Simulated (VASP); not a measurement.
## Run report: SnO2, geometry relaxation (part 1 of 3)

SnO2 (Pbcn, 12 atoms in the cell), computed with Kohn-Sham DFT of a periodic cell, PBEsol, VASP PAW PBE potentials, recommended, no spin polarisation (VASP 6.6.1).

The structure derives from a Materials Project entry.

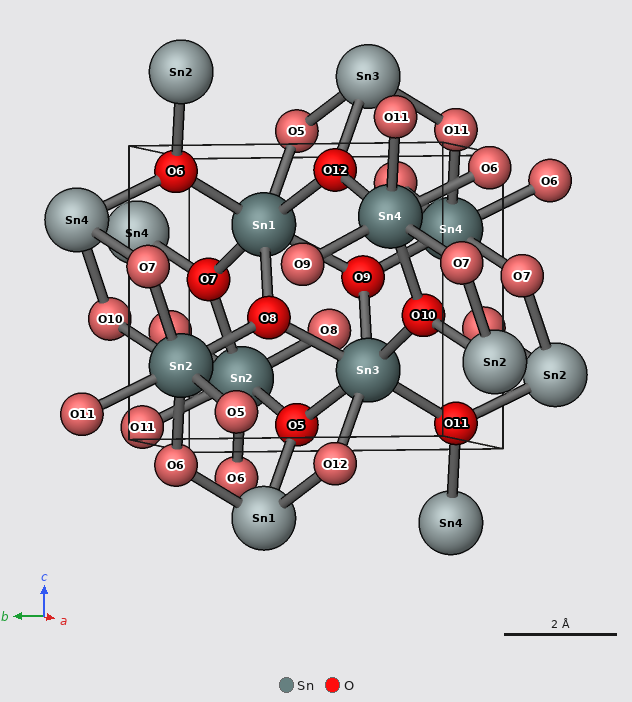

*The structure as given in the input (ball-and-stick view of the cell of the calculation, seen at an oblique angle; neighbours outside the cell are drawn fainter; atoms are numbered from 1 in the order of the input). An atom can appear more than once, as a periodic image.*

## INCAR
```
SYSTEM = SnO2
ALGO = Normal ; EDIFF = 1E-7
EDIFFG = -0.005 ; ENCUT = 600
GGA = PS ; IBRION = 2
ISIF = 3 ; ISMEAR = 0
KPAR = 4 ; LASPH = .True.
LCHARG = .False. ; LREAL = .False.
LWAVE = .False. ; NELM = 80
NSW = 90 ; PREC = Accurate
SIGMA = 0.03
```

## KPOINTS
```
k-points
0
Gamma
  6 6 6
  0 0 0
```

## POSCAR
```
SnO2                                    
1.0
    4.7415623144      0.0000000000     -0.0000000000
    0.0000000000      5.7573050088      0.0000000000
   -0.0000000000      0.0000000000      5.2559492116
  Sn              O             
     4     8
Direct
     0.5000000000000000    0.6664252026828367    0.7500000000000000
     0.0000000000000000    0.8335747973171633    0.2500000000000000
     0.5000000000000000    0.3335747973171632    0.2500000000000000
     0.0000000000000000    0.1664252026828367    0.7500000000000000
     0.7310068233464411    0.6055311688063316    0.0777206528343058
     0.2310068233464410    0.8944688311936684    0.9222793471656942
     0.7689931766535589    0.8944688311936684    0.5777206528343058
     0.2689931766535590    0.6055311688063316    0.4222793471656943
     0.7310068233464411    0.3944688311936685    0.5777206528343058
     0.2310068233464410    0.1055311688063315    0.4222793471656943
     0.7689931766535589    0.1055311688063315    0.0777206528343058
     0.2689931766535590    0.3944688311936685    0.9222793471656942
```

Command:
```bash
cat potpaw_PBE.64/Sn_d/POTCAR potpaw_PBE.64/O/POTCAR > POTCAR
mpirun -np 4 vasp_std > vasp.out
```

## OSZICAR
```
N       E                     dE             d eps       ncg     rms          rms(c)
DAV:   1     0.171360350533E+04    0.17136E+04   -0.53156E+04  8980   0.291E+03
DAV:   2     0.304494184253E+03   -0.14091E+04   -0.13510E+04  8160   0.868E+02
DAV:   3    -0.571500163955E+02   -0.36164E+03   -0.35171E+03  8736   0.304E+02
DAV:   4    -0.890944707255E+02   -0.31944E+02   -0.31608E+02  9832   0.993E+01
DAV:   5    -0.900347333242E+02   -0.94026E+00   -0.93626E+00  9290   0.177E+01    0.207E+01
DAV:   6    -0.791057643156E+02    0.10929E+02   -0.40418E+01 12664   0.699E+01    0.776E+00
DAV:   7    -0.792979364851E+02   -0.19217E+00   -0.44090E+00  8700   0.885E+00    0.462E+00
DAV:   8    -0.792316379533E+02    0.66299E-01   -0.75826E-01 10764   0.590E+00    0.129E+00
DAV:   9    -0.791879887480E+02    0.43649E-01   -0.26503E-01 11776   0.507E+00    0.272E-01
DAV:  10    -0.791883645124E+02   -0.37576E-03   -0.18237E-02 11696   0.107E+00    0.746E-02
DAV:  11    -0.791885480489E+02   -0.18354E-03   -0.12801E-03 11264   0.294E-01    0.238E-02
DAV:  12    -0.791885576501E+02   -0.96012E-05   -0.95112E-05  9928   0.677E-02    0.213E-02
DAV:  13    -0.791885519297E+02    0.57204E-05   -0.40540E-05 12440   0.578E-02    0.292E-03
DAV:  14    -0.791885515798E+02    0.34984E-06   -0.44470E-06  8740   0.111E-02    0.268E-03
DAV:  15    -0.791885518163E+02   -0.23646E-06   -0.12892E-07  5610   0.221E-03    0.109E-03
DAV:  16    -0.791885518977E+02   -0.81409E-07   -0.43669E-08  5042   0.172E-03
   1 F= -.79188552E+02 E0= -.79188552E+02  d E =-.791886E+02
       N       E                     dE             d eps       ncg     rms          rms(c)
DAV:   1    -0.791886803125E+02   -0.12850E-03   -0.70045E-03  8646   0.460E-01    0.727E-02
DAV:   2    -0.791886282152E+02    0.52097E-04   -0.29637E-04 10114   0.179E-01    0.425E-02
DAV:   3    -0.791885892765E+02    0.38939E-04   -0.46161E-05 13750   0.803E-02    0.661E-03
DAV:   4    -0.791885900088E+02   -0.73226E-06   -0.18303E-05  9308   0.270E-02    0.317E-03
DAV:   5    -0.791885897403E+02    0.26846E-06   -0.79323E-07  8532   0.830E-03    0.186E-03
DAV:   6    -0.791885896074E+02    0.13295E-06   -0.80484E-08  4992   0.335E-03    0.438E-04
DAV:   7    -0.791885896249E+02   -0.17537E-07   -0.60139E-08  4952   0.240E-03
   2 F= -.79188590E+02 E0= -.79188590E+02  d E =-.377272E-04
       N       E                     dE             d eps       ncg     rms          rms(c)
DAV:   1    -0.791886443336E+02   -0.54726E-04   -0.34580E-03  8580   0.324E-01    0.510E-02
DAV:   2    -0.791886187452E+02    0.25588E-04   -0.14615E-04 10076   0.125E-01    0.298E-02
DAV:   3    -0.791885994087E+02    0.19337E-04   -0.22977E-05 13664   0.565E-02    0.466E-03
DAV:   4    -0.791885997434E+02   -0.33471E-06   -0.90890E-06  9312   0.190E-02    0.225E-03
DAV:   5    -0.791885995558E+02    0.18767E-06   -0.36649E-07  7136   0.582E-03    0.129E-03
DAV:   6    -0.791885994698E+02    0.85925E-07   -0.64643E-08  4958   0.228E-03
   3 F= -.79188599E+02 E0= -.79188599E+02  d E =-.475721E-04
       N       E                     dE             d eps       ncg     rms          rms(c)
DAV:   1    -0.791886277485E+02   -0.28193E-04   -0.63683E-03 11302   0.406E-01    0.435E-02
DAV:   2    -0.791886219080E+02    0.58404E-05   -0.23311E-04 10794   0.111E-01    0.223E-02
DAV:   3    -0.791886128302E+02    0.90778E-05   -0.15074E-05 11602   0.434E-02    0.706E-03
DAV:   4    -0.791886127088E+02    0.12141E-06   -0.60047E-06 11640   0.190E-02    0.235E-03
DAV:   5    -0.791886129047E+02   -0.19581E-06   -0.76408E-07  8500   0.763E-03    0.139E-03
DAV:   6    -0.791886129987E+02   -0.94053E-07   -0.28685E-08  4664   0.150E-03
   4 F= -.79188613E+02 E0= -.79188613E+02  d E =-.135289E-04
```

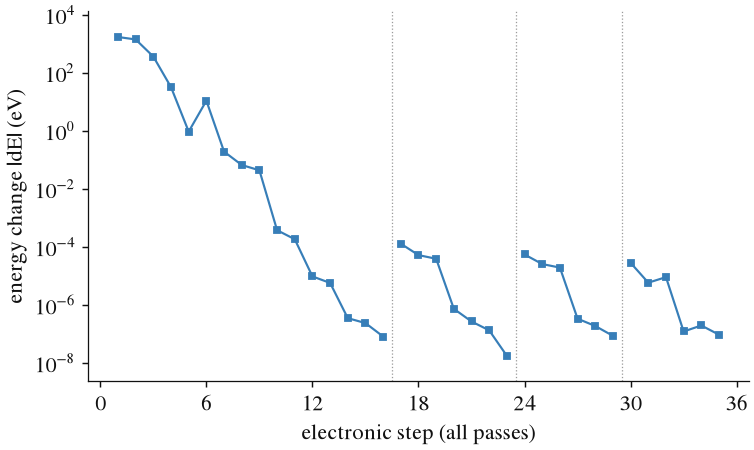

*Convergence of the self-consistent field: energy change |dE| against the electronic step. Each stretch between dotted lines is the SCF of one geometry step of a relaxation.*

The 4 ionic steps take 6 to 16 electronic steps each. The density is held fixed in the first few steps, and dE rises again when its update begins.

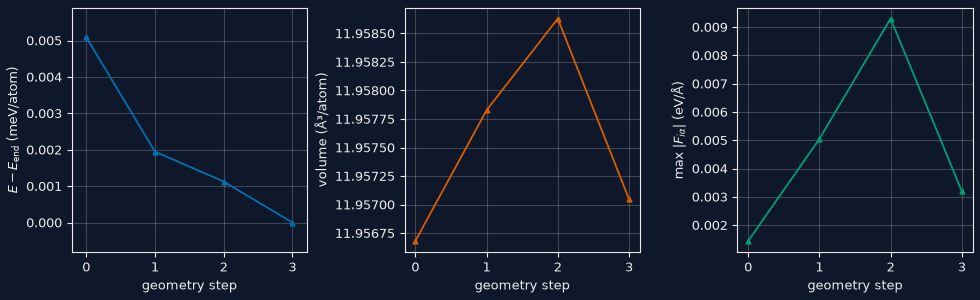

*Progress of the relaxation, step by step (steps are counted from 0).*

Over 3 geometry steps the energy falls by next to nothing (0.0 meV per atom). Largest force component: 0.0014 eV/Å at the start, 0.0032 eV/Å at the end. No atom moves by more than 0.005 Å relative to the cell. The space group stays Pbcn (No. 60).

## Parts of OUTCAR
```
SYSTEM = SnO2
   EDIFF = 1E-7
   EDIFFG = -0.005
   ENCUT = 600
   GGA = PS
   IBRION = 2
   ISIF = 3
   ISMEAR = 0
   LASPH = .True.
   LREAL = .False.
   NELM = 80
   NSW = 90
   PREC = Accurate

 ion  position               nearest neighbor table
   1  0.500  0.666  0.750-   6 2.04   7 2.04   5 2.07   8 2.07   9 2.11  12 2.11   3 3.25   3 3.25
                             2 3.67   2 3.67   2 3.67   2 3.67   4 3.73   4 3.73   4 3.73   4 3.73
   2  0.000  0.834  0.250-   5 2.04   8 2.04   7 2.07   6 2.07  10 2.11  11 2.11   4 3.25   4 3.25
                             1 3.67   1 3.67   1 3.67   1 3.67   3 3.73   3 3.73   3 3.73   3 3.73
   3  0.500  0.334  0.250-  10 2.04  11 2.04   9 2.07  12 2.07   5 2.11   8 2.11   1 3.25   1 3.25
                             4 3.67   4 3.67   4 3.67   4 3.67   2 3.73   2 3.73   2 3.73   2 3.73
   4  0.000  0.166  0.750-   9 2.04  12 2.04  11 2.07  10 2.07   6 2.11   7 2.11   2 3.25   2 3.25
                             3 3.67   3 3.67   3 3.67   3 3.67   1 3.73   1 3.73   1 3.73   1 3.73
   5  0.731  0.606  0.078-   2 2.04   1 2.07   3 2.11
   6  0.231  0.894  0.922-   1 2.04   2 2.07   4 2.11
   7  0.769  0.894  0.578-   1 2.04   2 2.07   4 2.11
   8  0.269  0.606  0.422-   2 2.04   1 2.07   3 2.11
   9  0.731  0.394  0.578-   4 2.04   3 2.07   1 2.11
  10  0.231  0.106  0.422-   3 2.04   4 2.07   2 2.11
  11  0.769  0.106  0.078-   3 2.04   4 2.07   2 2.11
  12  0.269  0.394  0.922-   4 2.04   3 2.07   1 2.11

  LATTYP: Found a simple orthorhombic cell.
 ALAT       =     4.7415623144
 B/A-ratio  =     1.1084846857
 C/A-ratio  =     1.2142210999

  Lattice vectors:

 A1 = (  -4.7415623144,   0.0000000000,   0.0000000000)
 A2 = (   0.0000000000,   0.0000000000,   5.2559492116)
 A3 = (   0.0000000000,   5.7573050088,   0.0000000000)

Analysis of symmetry for initial positions (statically):
=====================================================================
 Subroutine PRICEL returns:
 Original cell was already a primitive cell.

 Routine SETGRP: Setting up the symmetry group for a
 simple orthorhombic supercell.

 Subroutine GETGRP returns: Found  8 space group operations
 (whereof  2 operations were pure point group operations)
 out of a pool of  8 trial point group operations.

The static configuration has the point symmetry S_2 .
 The point group associated with its full space group is D_2h.

Analysis of symmetry for dynamics (positions and initial velocities):
=====================================================================
 Subroutine PRICEL returns:
 Original cell was already a primitive cell.

 Routine SETGRP: Setting up the symmetry group for a
 simple orthorhombic supercell.

 Subroutine GETGRP returns: Found  8 space group operations
 (whereof  2 operations were pure point group operations)
 out of a pool of  8 trial point group operations.

The dynamic configuration has the point symmetry S_2 .
 The point group associated with its full space group is D_2h.

 Subroutine INISYM returns: Found  8 space group operations
 (whereof  2 operations are pure point group operations),
 and found     1 'primitive' translations

----------------------------------------------------------------------------------------

                                     Primitive cell

  volume of cell :     143.4802

  direct lattice vectors                    reciprocal lattice vectors
     4.741562314  0.000000000  0.000000000     0.210900951  0.000000000  0.000000000
     0.000000000  5.757305009  0.000000000     0.000000000  0.173692378  0.000000000
     0.000000000  0.000000000  5.255949212     0.000000000  0.000000000  0.190260590

  length of vectors
     4.741562314  5.757305009  5.255949212     0.210900951  0.173692378  0.190260590

  position of ions in fractional coordinates (direct lattice)
     0.500000000  0.666425203  0.750000000
     0.000000000  0.833574797  0.250000000
     0.500000000  0.333574797  0.250000000
     0.000000000  0.166425203  0.750000000
     0.731006823  0.605531169  0.077720653
     0.231006823  0.894468831  0.922279347
     0.768993177  0.894468831  0.577720653
     0.268993177  0.605531169  0.422279347
     0.731006823  0.394468831  0.577720653
     0.231006823  0.105531169  0.422279347
     0.768993177  0.105531169  0.077720653
     0.268993177  0.394468831  0.922279347

  ion indices of the primitive-cell ions
   primitive index   ion index
                 1           1
                 2           2
                 3           3
                 4           4
                 5           5
                 6           6
                 7           7
                 8           8
                 9           9
                10          10
                11          11
                12          12

----------------------------------------------------------------------------------------

 KPOINTS: k-points

Automatic generation of k-mesh.
 Grid dimensions read from file:
 generate k-points for:    6    6    6

 Generating k-lattice:

  Cartesian coordinates                     Fractional coordinates (reciprocal lattice)
     0.035150158  0.000000000  0.000000000     0.166666667  0.000000000  0.000000000
     0.000000000  0.028948730  0.000000000     0.000000000  0.166666667  0.000000000
     0.000000000  0.000000000  0.031710098     0.000000000  0.000000000  0.166666667

  Length of vectors
     0.035150158  0.028948730  0.031710098

  Shift w.r.t. Gamma in fractional coordinates (k-lattice)
     0.000000000  0.000000000  0.000000000

 Subroutine IBZKPT returns following result:
 ===========================================

 Found     64 irreducible k-points:

 Following reciprocal coordinates:
            Coordinates               Weight
  0.000000  0.000000  0.000000      1.000000
  0.166667  0.000000  0.000000      2.000000
  0.333333  0.000000  0.000000      2.000000
  0.500000  0.000000  0.000000      1.000000
  0.000000  0.166667  0.000000      2.000000
  0.166667  0.166667  0.000000      4.000000
  0.333333  0.166667  0.000000      4.000000
  0.500000  0.166667  0.000000      2.000000
  0.000000  0.333333  0.000000      2.000000
  0.166667  0.333333  0.000000      4.000000
  0.333333  0.333333  0.000000      4.000000
  0.500000  0.333333  0.000000      2.000000
  0.000000  0.500000  0.000000      1.000000
  0.166667  0.500000  0.000000      2.000000
  0.333333  0.500000  0.000000      2.000000
  0.500000  0.500000  0.000000      1.000000
  0.000000  0.000000  0.166667      2.000000
  0.166667  0.000000  0.166667      4.000000
  0.333333  0.000000  0.166667      4.000000
  0.500000  0.000000  0.166667      2.000000
  0.000000  0.166667  0.166667      4.000000
  0.166667  0.166667  0.166667      8.000000
  0.333333  0.166667  0.166667      8.000000
  0.500000  0.166667  0.166667      4.000000
 [... further k-points ...]
```

The PBEsol cell relaxation behind this (12 atoms in its input) took 5.1 min of wall time on 4 MPI ranks of Intel Xeon Platinum 8488C (Sapphire Rapids). The host was shared with other jobs, which can slow a run.
